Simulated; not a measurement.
# Relaxation around Zr on the Si site in Si₃N₄

Zr on the Si site in Si₃N₄, a crystal with space group P6₃/m: charge state +1, in a supercell of 126 atoms whose total spin moment was set to 1 μB. The atoms were relaxed with PBEsol.

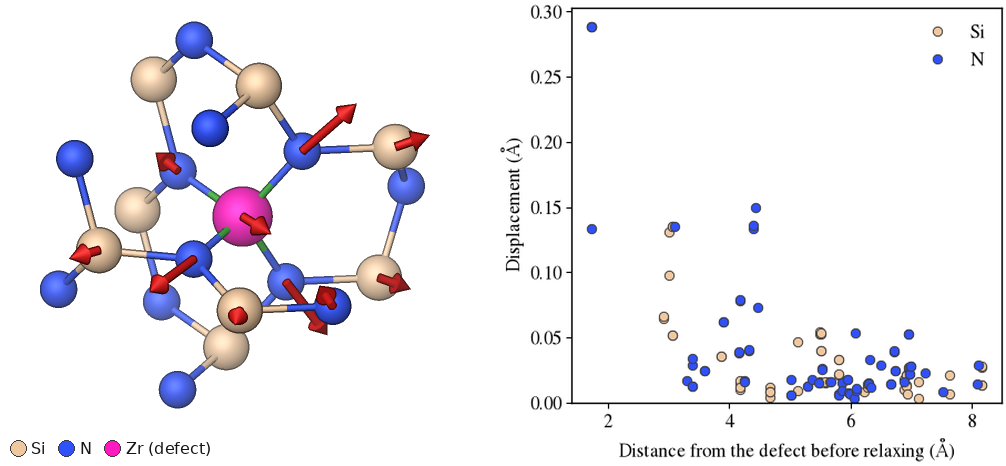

Left: the surroundings of the defect before relaxing, with arrows 5 times as long as the displacements. Right: how far each other atom moves.

The nearest neighbours of the Zr atom are four N. Their distance from it grows from 1.74 to 1.99 Å on average. Zr itself leaves the site's centre by 0.14 Å. The largest displacement of another atom is 0.29 Å; beyond 4.4 Å, half the shortest distance between a defect and its periodic image, no atom moves by more than 0.15 Å.

Run time: 8.7 min on 4 threads of Intel Xeon Platinum 8259CL at 2.50GHz (Skylake/Cascade Lake), shared host (relaxation of atoms, PBEsol, spin-polarised, ZrSi53N72, 126 atoms, charge +1, k-mesh 1×1×1, cutoff 420 eV).
